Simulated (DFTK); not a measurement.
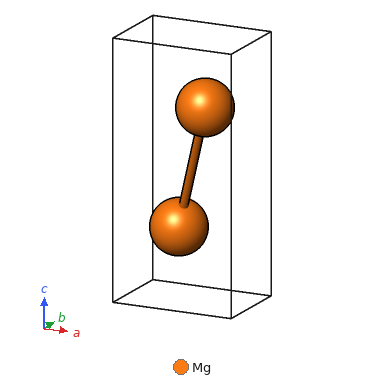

System: Mg, space group P6_3/mmc (No. 194). The picture shows the conventional cell.

Input of the run:
```
using DFTK
using PseudoPotentialData
using Unitful, UnitfulAtomic
using LinearAlgebra, Printf
include("save.jl")
disable_threading()

# lattice vectors are the columns
lattice = austrip(1u"Å") * [        3.2093       -1.60465            0.0;
                      0.0   2.7793353284            0.0;
                      0.0            0.0         5.2103]
symbols   = [:Mg, :Mg]
positions = [[0.6666666667, 0.3333333333, 0.75],
             [0.3333333333, 0.6666666667, 0.25]]
pseudopotentials = PseudoFamily("dojo.nc.sr.pbe.v0_4_1.standard.upf")
elements = Dict(s => ElementPsp(s, pseudopotentials) for s in unique(symbols))
atoms    = [elements[s] for s in symbols]

build_model(lattice, positions; symmetries=true) =
    model_DFT(lattice, atoms, positions;
              functionals=PBE(),
              temperature=austrip(0.05u"eV"),
              smearing=Smearing.FermiDirac(),
              symmetries)
Ecut  = 42.0  # hartree
kgrid = [10, 10, 5]
tol   = 1e-6
to_GPa = ustrip(uconvert(u"GPa", 1u"hartree/bohr^3"))

results["points"] = []
for scale in [0.94, 0.96, 0.98, 1.0, 1.02, 1.04, 1.06]
    println("\n=== scale = ", scale)
    model = build_model(cbrt(scale) * lattice, positions)
    basis = PlaneWaveBasis(model; Ecut, kgrid)
    t0 = time()
    scfres = self_consistent_field(basis;
                                   tol,
                                   nbandsalg=AdaptiveBands(model; n_bands_converge=15))
    seconds = time() - t0
    @printf "SCF: %d iterations, %.1f s\n" scfres.n_iter seconds
    forces = compute_forces_cart(scfres)
    stress = compute_stresses_cart(scfres)
    @printf "V = %.5f Å^3  F = %.8f Ha  max force = %.5f eV/Å  p = %.4f GPa\n" ustrip(auconvert(u"Å^3", model.unit_cell_volume)) scfres.energies.total ustrip(auconvert(u"eV/Å", maximum(norm, forces))) (-tr(stress) / 3 * to_GPa)
    push!(results["points"], save_scf!(scfres; forces, stress, d=Dict{String,Any}("seconds" => seconds, "n_matvec" => get(scfres, :n_matvec, 0))))
end

# third-order Birch-Murnaghan fit in x = V^(-2/3)
V = [0.94, 0.96, 0.98, 1.0, 1.02, 1.04, 1.06] * abs(det(lattice))
E = [p["total"] for p in results["points"]]
x = V .^ (-2 / 3)
c = [x .^ 0 x x .^ 2 x .^ 3] \ E
Δ = c[3]^2 - 3c[2] * c[4]
if Δ > 0
    x0 = (-c[3] + sqrt(Δ)) / 3c[4]
    B0 = 4 / 9 * x0^(7 / 2) * (2c[3] + 6c[4] * x0)
    @printf "V0 = %.4f Å^3  B0 = %.2f GPa\n" ustrip(auconvert(u"Å^3", x0^(-3 / 2))) B0 * to_GPa
end
```

Launched with:
```bash
julia --threads=1 run.jl
```

How it was computed, with DFTK 0.8.2: plane-wave DFT, no spin polarisation; energies at scaled volumes of the given cell, shape and fractions fixed, counted from the fit's minimum, third-order Birch-Murnaghan fit. Level: PBE.

k mesh 10×10×5; occupations Fermi–Dirac; smearing width 0.05 eV; potentials dojo.nc.sr.pbe.v0_4_1.standard; wave cutoff 1143 eV.

What does the calculation give for the energy and pressure against volume? The volume takes the values 21.84, 22.31, 22.77, 23.24, 23.70, 24.17, 24.63 Å³/atom.

A third-order Birch–Murnaghan fit gives V0 = 23.02 Å³/atom, B0 = 35.4 GPa and B′ = 4.1. The energy is 7.25 meV/atom at volume 21.84 Å³/atom and 11.12 meV/atom at 24.63 Å³/atom; the lowest computed point is at volume 23.24 Å³/atom (0.23 meV/atom). The pressure falls from 2.03 GPa at volume 21.84 Å³/atom to −2.11 GPa at 24.63 Å³/atom, and changes sign near 23.00 Å³/atom.

```json
{"volume (Å³/atom)": "21.84", "energy (meV/atom)": "7.25", "pressure (GPa)": "2.03"}
{"volume (Å³/atom)": "22.31", "energy (meV/atom)": "2.56", "pressure (GPa)": "1.15"}
{"volume (Å³/atom)": "22.77", "energy (meV/atom)": "0.30", "pressure (GPa)": "0.36"}
{"volume (Å³/atom)": "23.24", "energy (meV/atom)": "0.23", "pressure (GPa)": "-0.36"}
{"volume (Å³/atom)": "23.70", "energy (meV/atom)": "2.13", "pressure (GPa)": "-1.00"}
{"volume (Å³/atom)": "24.17", "energy (meV/atom)": "5.83", "pressure (GPa)": "-1.59"}
{"volume (Å³/atom)": "24.63", "energy (meV/atom)": "11.12", "pressure (GPa)": "-2.11"}
```

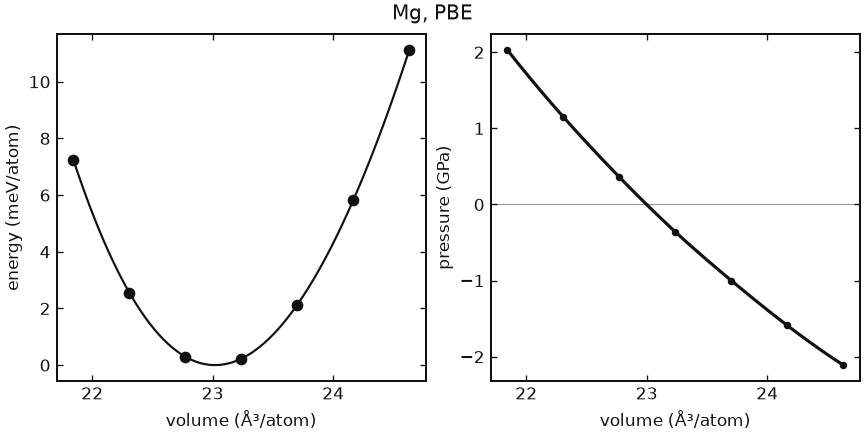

Note: shape and atomic fractions are frozen while scaling, which makes layered, chain and framework solids too stiff.

Timing: a run of the PBE equation of state behind this (2 atoms in its input) needed 19 min of wall time on one thread of Intel Xeon Platinum 8259CL (Skylake/Cascade Lake). The host was shared, so the time is rough.
